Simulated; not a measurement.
**Sn2S3: geometry relaxation (part 1 of 2)**

- system: Sn2S3 (20 atoms in the cell)
- method: DFT, PBE, plane-wave PAW, default files, scalar-relativistic, frozen cores, no spin polarisation

Its volume is 1.02 times that of the source entry. It belongs to a series of runs on one base structure; here: volume scaled by 1.02, ions relaxed. Figures and captions count atoms from 1; the log counts them from 0 in places.

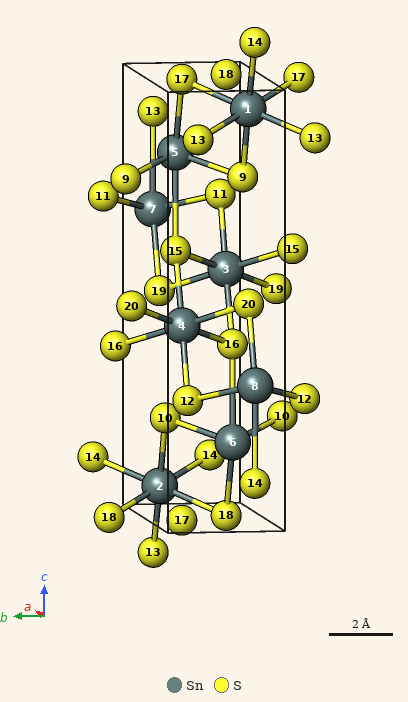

The input geometry (ball-and-stick view of the cell of the calculation, seen at an oblique angle; bonded neighbours outside the cell are drawn too; atoms are numbered from 1 in the order of the input).

## Input file
```yaml
crystal:
  lattice:
    - [8.9227036975, 0.0, 0.0]
    - [0.0, 3.7718152927, 0.0]
    - [0.0, 0.0, 14.112850388]
  atoms:
    - { symbol: Sn, position: [0.1662908221, 0.25, 0.9477621338] }
    - { symbol: Sn, position: [0.8337091779, 0.75, 0.0522378662] }
    - { symbol: Sn, position: [0.6662908221, 0.25, 0.5522378662] }
    - { symbol: Sn, position: [0.3337091779, 0.75, 0.4477621338] }
    - { symbol: Sn, position: [0.4901686044, 0.75, 0.830349763] }
    - { symbol: Sn, position: [0.5098313956, 0.25, 0.169650237] }
    - { symbol: Sn, position: [0.9901686044, 0.75, 0.669650237] }
    - { symbol: Sn, position: [0.0098313956, 0.25, 0.330349763] }
    - { symbol: S, position: [0.2891290599, 0.25, 0.7856674068] }
    - { symbol: S, position: [0.7108709401, 0.75, 0.2143325932] }
    - { symbol: S, position: [0.7891290599, 0.25, 0.7143325932] }
    - { symbol: S, position: [0.2108709401, 0.75, 0.2856674068] }
    - { symbol: S, position: [0.9806048534, 0.75, 0.8918605533] }
    - { symbol: S, position: [0.0193951466, 0.25, 0.1081394467] }
    - { symbol: S, position: [0.4806048534, 0.75, 0.6081394467] }
    - { symbol: S, position: [0.5193951466, 0.25, 0.3918605533] }
    - { symbol: S, position: [0.34263705, 0.75, 0.0058856523] }
    - { symbol: S, position: [0.65736295, 0.25, 0.9941143477] }
    - { symbol: S, position: [0.84263705, 0.75, 0.4941143477] }
    - { symbol: S, position: [0.15736295, 0.25, 0.5058856523] }
kpoints:
  mp_grid: { grid: [4, 9, 3] }
scf:
  occupations: { method: fermi_dirac, width: 0.02 }
hamiltonian:
  xc: pbe
  pseudopotentials: { kind: paw, frozen_core: stored }
output:
  forces: true
  stress: true
  populations: true
  efg: { quadrupole_moments_barn: { Sn: -0.132, S: -0.0694 } }
relax:
  f_tol: 0.02
  max_steps: 60
```

Hardware: 4 threads of Intel Xeon (Sapphire Rapids), 64 GiB of memory available, shared host.

Run as:
```bash
dft run input.yaml --threads 4 --pin off --max-ram 8192MiB --backend cpu --events-out ev --progress --plain --runs-dir out
```

## Log
```
Warning: output.stress: scf.convergence.dr2_threshold = 1e-7 eV (the SCF's general default) is looser than the 2e-9 eV advised for a printed stress (1e-10 eV for each atom of the cell: 20). What an SCF threshold leaves in a stress goes as its square root, and in the free energy as the threshold itself, and one threshold admits the most on a small cell: of the crystals measured, under no hybrid functional and no lock of the moments, on runs that ended without the residual-converged pass, on stresses that held no estimate of that error, the worst erred by over 100 MPa in a component at 1e-7 eV an atom and by under 5 at 1e-10. Every solve of this run answers to scf.convergence.dr2_threshold, and the tensor of one is reported: a single SCF on the reported geometry and on this run's grids (its basis.xc_grid and basis.ecutrho_ratio typed), with scf.convergence.dr2_threshold at 2e-9 eV or tighter, prints it and tightens no other solve. Else set scf.convergence.dr2_threshold to 2e-9 eV or tighter. The threshold is an SCF's pass mark: one that does not reach it within its budget of iterations ends unconverged, or closes short of it on a stop that the run arms, and scf.convergence.dr2_threshold's page says what that costs each kind of run
Sn: output.efg is read without spin–orbit coupling, which moves field gradients at and beside such atoms by some per cent and up to a factor of two; PAW files take it under magnetization.noncollinear and magnetization.spin_orbit
Engine: dft, x86_64-unknown-linux-gnu
Pseudopotentials: kind: paw
Pseudopotential: Sn, paw, valence charge 14, recommended cutoff 420 eV (normal), Sn.paw
Pseudopotential: S, paw, valence charge 6, recommended cutoff 420 eV (normal), S.paw
Functional definition: PBE
  parameter kappa = 0.804
  parameter beta = 0.06672455060314922
  exchange = pbe_x(kappa = kappa, mu = beta*pi^2/3)
  correlation = pbe_c(beta = beta)
Crystal: 20 atoms, lattice volume = 474.965 Å³
Basis set: ecut = 420 eV, 9327 PW (Γ), exchange–correlation on 120×54×192 points (8 copies of the dense FFT grid, shifted against one another)
Bands: 112, of which v1, the nominal top of the filled ones, is band 92 counted from 1 (91 counted from 0)
Symmetry: 8 space group operations
Space group: Pnma (ITA 62), of the structure as read, at distance tolerance 7.8e-5 Å
k-points: 30 of 108
Non-local potential: Sn, projectors of the file, l = 0: 2, l = 1: 2, l = 2: 2, l = 3: 2
Non-local potential: S, projectors of the file, l = 0: 2, l = 1: 2, l = 2: 2
PAW form: soft (Blöchl's): semilocal exchange-correlation on the pseudo side does not see the compensation charge
PAW one-centre angular grid: Sn, 590 points (default); XC on 64 Gauss nodes
PAW one-centre angular grid: S, 110 points (default); XC on 64 Gauss nodes
Initial density: superposition of atomic densities (neutral atoms: chi_scale 0, normalization atom), corrected by the library's trained network
Initial wavefunctions: pseudopotential atomic-orbital guess
Functional: x = pbe(κ = 0.804, μ = 0.2195149727645171), c = pbe(β = 0.06672455060314922)
SCF iter   1: F=—  HF=-59026.460862 eV  |F-HF|=—  |Δ(HF+E_count)|=         —  Δρ=2.23e-3  dr2=6.87e-2  ethr=1.77e-3  ⟨swp⟩=6.9  Hψ=14001  notcnv=0  defer=103
preconditioner: auto → Resta (q_TF=auto, 2.329 Å⁻¹)  ε∞=3.2  [insulator: Δε(μ)=0.660 eV  Ē_g=15.626 eV  σ=0.020 eV  W_gap=1.00  n_scr=110 (ndim 8)  ℏωp=23.1 eV  f_vac=0.006  D(μ)=0.00/eV (n_scr^D=0)  ε∞_Penn≈3.2]
SCF iter   2: F=—  HF=-59026.441096 eV  |F-HF|=—  |Δ(HF+E_count)|=   1.98e-2  Δρ=1.25e-3  dr2=1.65e-2  ethr=3.74e-5  ⟨swp⟩=3.0  Hψ=5876  notcnv=0  defer=454
SCF iter   3: F=—  HF=-59026.437676 eV  |F-HF|=—  |Δ(HF+E_count)|=   3.42e-3  Δρ=3.70e-4  dr2=1.01e-3  ethr=8.98e-6  ⟨swp⟩=2.2  Hψ=4506  notcnv=0  defer=454
SCF iter   4: F=—  HF=-59026.436871 eV  |F-HF|=—  |Δ(HF+E_count)|=   8.06e-4  Δρ=1.21e-4  dr2=8.76e-5  ethr=5.48e-7  ⟨swp⟩=2.4  Hψ=5594  notcnv=0  defer=454
iter 5 did not close the SCF: its close was put off for the readings that it lacked (scf_convergence_deferred on its scf_iter line)
SCF iter   5: F=-59026.436873 eV  HF=-59026.436873 eV  |F-HF|=4.74e-7  |Δ(HF+E_count)|=   2.51e-6  Δρ=2.28e-5  dr2=5.27e-6  ethr=4.76e-8  ⟨swp⟩=2.0  Hψ=5062  notcnv=0  defer=454
SCF iter   6: F=-59026.436875 eV  HF=-59026.436875 eV  |F-HF|=2.07e-7  |Δ(HF+E_count)|=   1.60e-6  Δρ=9.74e-6  dr2=5.15e-7  ethr=2.86e-9  ⟨swp⟩=2.8  Hψ=10470  notcnv=0
SCF 1 converged in 6 iterations: F = -59026.436875 eV  dr2 = 5.15e-7
  greatest PAW one-centre occupation: 0.993 electrons in one spin orbital (limit 2), on the Sn atom at site 1 (counted from 0), in its partial waves of l = 2
relax step   1: F+E_penalty+E_count = -59026.43687464 eV  Δ(F+E_penalty+E_count) = +0.000e0 eV  max|allowed force component| = 1.442e-1 eV/Å  Δτ_max = 0.0000 Å  (6 SCF iters, dr2 threshold 1.00e-5 eV, accepted)
Initial density: handed on by an earlier stage of this run
Initial wavefunctions: those handed on with the density
iter 1 solved again at ethr=8.03e-6 eV; its pass at ethr=3.10e-3 eV (dr2=1.48e-2 eV) is discarded
SCF iter   1: F=—  HF=-59026.444438 eV  |F-HF|=—  |Δ(HF+E_count)|=         —  Δρ=1.99e-3  dr2=1.58e-2  ethr=8.03e-6  ⟨swp⟩=2.1  Hψ=11033  notcnv=0  defer=453
preconditioner: auto → Resta (q_TF=auto, 2.329 Å⁻¹)  ε∞=3.2  [insulator: Δε(μ)=0.711 eV  Ē_g=15.719 eV  σ=0.020 eV  W_gap=1.00  n_scr=110 (ndim 8)  ℏωp=23.1 eV  f_vac=0.010  D(μ)=0.00/eV (n_scr^D=0)  ε∞_Penn≈3.2]
SCF iter   2: F=—  HF=-59026.441491 eV  |F-HF|=—  |Δ(HF+E_count)|=   2.95e-3  Δρ=1.07e-3  dr2=4.27e-3  ethr=8.03e-6  ⟨swp⟩=2.3  Hψ=4125  notcnv=0  defer=453
SCF iter   3: F=—  HF=-59026.440853 eV  |F-HF|=—  |Δ(HF+E_count)|=   6.37e-4  Δρ=1.39e-4  dr2=8.80e-5  ethr=2.32e-6  ⟨swp⟩=2.2  Hψ=4386  notcnv=0  defer=453
SCF iter   4: F=—  HF=-59026.440615 eV  |F-HF|=—  |Δ(HF+E_count)|=   2.39e-4  Δρ=3.56e-5  dr2=6.89e-6  ethr=4.78e-8  ⟨swp⟩=2.1  Hψ=5051  notcnv=0  defer=453
iter 5 did not close the SCF: its close was put off for the readings that it lacked (scf_convergence_deferred on its scf_iter line)
SCF iter   5: F=-59026.440619 eV  HF=-59026.440619 eV  |F-HF|=3.07e-8  |Δ(HF+E_count)|=   3.98e-6  Δρ=1.04e-5  dr2=6.77e-7  ethr=3.75e-9  ⟨swp⟩=2.0  Hψ=5616  notcnv=0  defer=453
SCF iter   6: F=-59026.440619 eV  HF=-59026.440619 eV  |F-HF|=3.18e-8  |Δ(HF+E_count)|=   3.00e-7  Δρ=2.80e-6  dr2=4.28e-8  ethr=3.68e-10  ⟨swp⟩=2.1  Hψ=10814  notcnv=0
SCF 2 converged in 6 iterations: F = -59026.440619 eV  dr2 = 4.28e-8
  greatest PAW one-centre occupation: 0.993 electrons in one spin orbital (limit 2), on the Sn atom at site 3 (counted from 0), in its partial waves of l = 2
relax step   2: F+E_penalty+E_count = -59026.44061917 eV  Δ(F+E_penalty+E_count) = -3.745e-3 eV  max|allowed force component| = 1.465e-1 eV/Å  Δτ_max = 0.0523 Å  (6 SCF iters, dr2 threshold 1.30e-6 eV, accepted)
SCF iter   1: F=—  HF=-59026.458050 eV  |F-HF|=—  |Δ(HF+E_count)|=         —  Δρ=8.31e-4  dr2=2.65e-3  ethr=1.52e-5  ⟨swp⟩=6.1  Hψ=9105  notcnv=0  defer=456
preconditioner: auto → Resta (q_TF=auto, 2.329 Å⁻¹)  ε∞=3.2  [insulator: Δε(μ)=0.657 eV  Ē_g=15.674 eV  σ=0.020 eV  W_gap=1.00  n_scr=110 (ndim 8)  ℏωp=23.1 eV  f_vac=0.007  D(μ)=0.00/eV (n_scr^D=0)  ε∞_Penn≈3.2]
SCF iter   2: F=—  HF=-59026.457561 eV  |F-HF|=—  |Δ(HF+E_count)|=   4.89e-4  Δρ=4.53e-4  dr2=7.65e-4  ethr=1.44e-6  ⟨swp⟩=1.0  Hψ=3870  notcnv=0  defer=456
SCF iter   3: F=—  HF=-59026.457014 eV  |F-HF|=—  |Δ(HF+E_count)|=   5.48e-4  Δρ=5.38e-5  dr2=1.22e-5  ethr=4.16e-7  ⟨swp⟩=2.0  Hψ=4464  notcnv=0  defer=456
SCF iter   4: F=—  HF=-59026.457018 eV  |F-HF|=—  |Δ(HF+E_count)|=   4.49e-6  Δρ=1.61e-5  dr2=1.45e-6  ethr=6.64e-9  ⟨swp⟩=2.0  Hψ=5064  notcnv=0  defer=456
iter 5 did not close the SCF: its close was put off for the readings that it lacked (scf_convergence_deferred on its scf_iter line)
SCF iter   5: F=-59026.457019 eV  HF=-59026.457019 eV  |F-HF|=1.45e-8  |Δ(HF+E_count)|=   7.35e-7  Δρ=3.96e-6  dr2=1.06e-7  ethr=7.89e-10  ⟨swp⟩=2.0  Hψ=5064  notcnv=0  defer=456
SCF iter   6: F=-59026.457019 eV  HF=-59026.457019 eV  |F-HF|=5.92e-9  |Δ(HF+E_count)|=   5.53e-8  Δρ=1.11e-6  dr2=6.39e-9  ethr=5.78e-11  ⟨swp⟩=1.9  Hψ=9504  notcnv=0
SCF 3 converged in 6 iterations: F = -59026.457019 eV  dr2 = 6.39e-9
relax step   3: F+E_penalty+E_count = -59026.45701879 eV  Δ(F+E_penalty+E_count) = -1.640e-2 eV  max|allowed force component| = 1.845e-2 eV/Å  Δτ_max = 0.0198 Å  (6 SCF iters, dr2 threshold 1.34e-6 eV, accepted)
iter 1 solved again at ethr=5.81e-12 eV; its pass at ethr=3.10e-3 eV (dr2=1.07e-8 eV) is discarded
SCF iter   1: F=—  HF=-59026.457324 eV  |F-HF|=—  |Δ(HF+E_count)|=         —  Δρ=1.61e-6  dr2=1.10e-8  ethr=5.81e-12  ⟨swp⟩=2.1  Hψ=9445  notcnv=0  defer=456
preconditioner: auto → Resta (q_TF=auto, 2.329 Å⁻¹)  ε∞=3.2  [insulator: Δε(μ)=0.663 eV  Ē_g=15.677 eV  σ=0.020 eV  W_gap=1.00  n_scr=110 (ndim 8)  ℏωp=23.1 eV  f_vac=0.008  D(μ)=0.00/eV (n_scr^D=0)  ε∞_Penn≈3.2]
SCF iter   2: F=—  HF=-59026.457019 eV  |F-HF|=—  |Δ(HF+E_count)|=   3.05e-4  Δρ=8.28e-7  dr2=3.56e-9  ethr=5.81e-12  ⟨swp⟩=2.0  Hψ=10735  notcnv=0
iter 3 did not close the SCF: its close was put off for the readings that it lacked (scf_convergence_deferred on its scf_iter line)
SCF iter   3: F=-59026.457019 eV  HF=-59026.457019 eV  |F-HF|=1.50e-9  |Δ(HF+E_count)|=   2.05e-9  Δρ=4.69e-7  dr2=1.13e-9  ethr=1.94e-12  ⟨swp⟩=2.0  Hψ=3822  notcnv=0  defer=456
iter 4 did not close the SCF: its close was put off for the readings that it lacked (scf_convergence_deferred on its scf_iter line)
SCF iter   4: F=-59026.457019 eV  HF=-59026.457019 eV  |F-HF|=0.00e0  |Δ(HF+E_count)|=   1.75e-9  Δρ=1.34e-7  dr2=8.68e-11  ethr=1.00e-12  ⟨swp⟩=2.0  Hψ=4464  notcnv=0  defer=456
iter 5 did not close the SCF: its close was put off for the readings that it lacked (scf_convergence_deferred on its scf_iter line)
SCF iter   5: F=-59026.457019 eV  HF=-59026.457019 eV  |F-HF|=1.46e-11  |Δ(HF+E_count)|=  1.46e-11  Δρ=8.74e-8  dr2=2.67e-11  ethr=1.00e-12  ⟨swp⟩=1.0  Hψ=2904  notcnv=0  defer=456
iter 6 did not close the SCF: its close was put off for the readings that it lacked (scf_convergence_deferred on its scf_iter line)
SCF iter   6: F=-59026.457019 eV  HF=-59026.457019 eV  |F-HF|=2.18e-11  |Δ(HF+E_count)|=  2.18e-11  Δρ=2.54e-8  dr2=1.99e-12  ethr=1.00e-12  ⟨swp⟩=1.0  Hψ=2904  notcnv=0  defer=456
SCF iter   7: F=-59026.457019 eV  HF=-59026.457019 eV  |F-HF|=7.28e-12  |Δ(HF+E_count)|=  7.28e-12  Δρ=6.11e-9  dr2=9.01e-14  ethr=1.00e-12  ⟨swp⟩=1.0  Hψ=6384  notcnv=0
SCF 4 converged in 7 iterations: F = -59026.457019 eV  dr2 = 9.01e-14
relax step   4: F+E_penalty+E_count = -59026.45701879 eV  Δ(F+E_penalty+E_count) = -2.197e-9 eV  max|allowed force component| = 1.845e-2 eV/Å  Δτ_max = 0.0000 Å  (7 SCF iters, accepted)
```

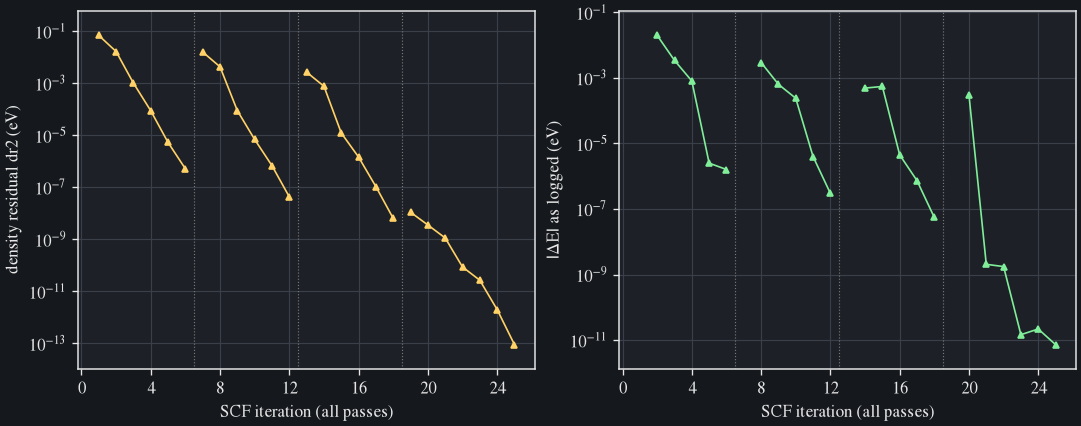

Convergence of the self-consistent field: density residual dr2 and size of the energy change against the SCF iteration. The dotted lines part the SCF passes of the relaxation: geometry steps, rejected trials and re-solves on a re-selected basis. The passes take 6, 6, 6 and 7 iterations.

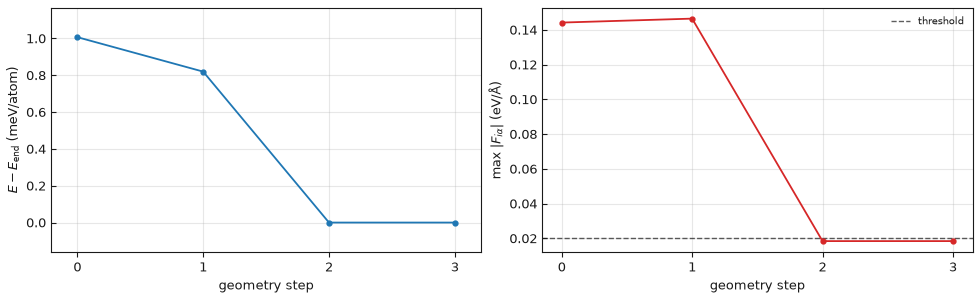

Progress of the relaxation, step by step (the first geometry is step 0 here and step 1 in the log).

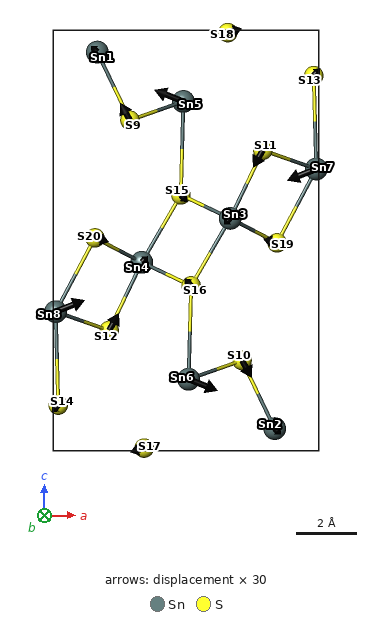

The starting structure with the displacements as black arrows, magnified 30 times (ball-and-stick view of the cell of the calculation, along the b axis). Over 3 geometry steps the energy falls by 1.0 meV per atom. Largest force component: 0.14 eV/Å at the start, 0.018 eV/Å at the end. The largest moves, 0.035 Å, are those of Sn5, Sn6, Sn7 and Sn8. By element the largest moves are Sn 0.035 Å, S 0.023 Å. The cell doesn't change. Distances before and after: Sn5–S17 2.805 → 2.782 Å, Sn5–S15 3.137 → 3.158 Å, Sn5–S9 2.678 → 2.662 Å, Sn1–S9 2.537 → 2.523 Å. The space group stays Pnma (No. 62). (Atoms are counted from 1 in the order of the input.)

```
NSCF: frozen V_eff on 30 k-points
the band table was solved once a step of the walk had ended and its energy, with any forces and stress, was formed, with the checks that follow a solve (16748 applications of the Hamiltonian). They found nothing against the state; the energy, forces and stress were not computed again (output.eigenvalues in the input reference)
SCF converged after 7 iterations
Free energy (F): -59026.457019 eV
Harris-Foulkes:  -59026.457019 eV  (|F-HF|=7.28e-12)
Internal energy: -59026.457019 eV  (E = F + TS)
E sigma→0 (E₀):  -59026.457019 eV
Fermi energy:    7.750129 eV
--- Per-component energies (eV) ---
  E_band       = -918.564078
  E_kinetic    = 2767.492133
  E_local      = -10492.404104  (includes V_loc(G=0)·N_el)
  E_nonlocal   = 90.319948
  E_hartree    = 5721.681783
  E_xc         = -4220.020556
  E_vxc        = -1810.334929  (∫ρ·V_xc dr)
  E_paw        = -40304.906795  (= ΣΔE_a)
  E_vpaw       = -2917.000711  (= ΣTr[D̂ρ^β])
  E_aug_tail   = 0.000016  (compensation charges beyond the density's cutoff)
  E_ewald      = -12588.619445
  E_smearing   = -0.000000  (= −TS)
  E_closure    = 0.000000  (closes the sum)
  Σ components = -59026.457019   (vs F -59026.457019, Δ=0.00e0)
--- Forces (eV/Å), atoms counted from 1 ---
  atom   1  Sn    -0.00673449     0.00000000     0.01375821
  atom   2  Sn     0.00673449    -0.00000000    -0.01375821
  atom   3  Sn    -0.00673449     0.00000000    -0.01375821
  atom   4  Sn     0.00673449    -0.00000000     0.01375821
  atom   5  Sn    -0.00460402     0.00000000     0.01027184
  atom   6  Sn     0.00460402     0.00000000    -0.01027184
  atom   7  Sn    -0.00460402     0.00000000    -0.01027184
  atom   8  Sn     0.00460402     0.00000000     0.01027184
  atom   9  S      0.00470079     0.00000000    -0.00317098
  atom  10  S     -0.00470079     0.00000000     0.00317098
  atom  11  S      0.00470079     0.00000000     0.00317098
  atom  12  S     -0.00470079     0.00000000    -0.00317098
  atom  13  S     -0.01844660     0.00000000     0.01678720
  atom  14  S      0.01844660    -0.00000000    -0.01678720
  atom  15  S     -0.01844660     0.00000000    -0.01678720
  atom  16  S      0.01844660     0.00000000     0.01678720
  atom  17  S      0.01416832     0.00000000    -0.00850016
  atom  18  S     -0.01416832     0.00000000     0.00850016
  atom  19  S      0.01416832     0.00000000     0.00850016
  atom  20  S     -0.01416832     0.00000000    -0.00850016
  max |Σ_I F_I| component: 3.47e-18 eV/Å
--- Stress (GPa, compression-positive) ---
        1.575646       0.000000       0.000000
        0.000000       1.822281       0.000000
        0.000000       0.000000       1.164015
  P = ⅓ Tr σ = 1.5206 GPa (15.206 kbar)
```

The run behind this (20 atoms in its input) took 59 s on 4 threads of Intel Xeon Platinum 8488C (Sapphire Rapids). The machine was shared, and the program was a development build.
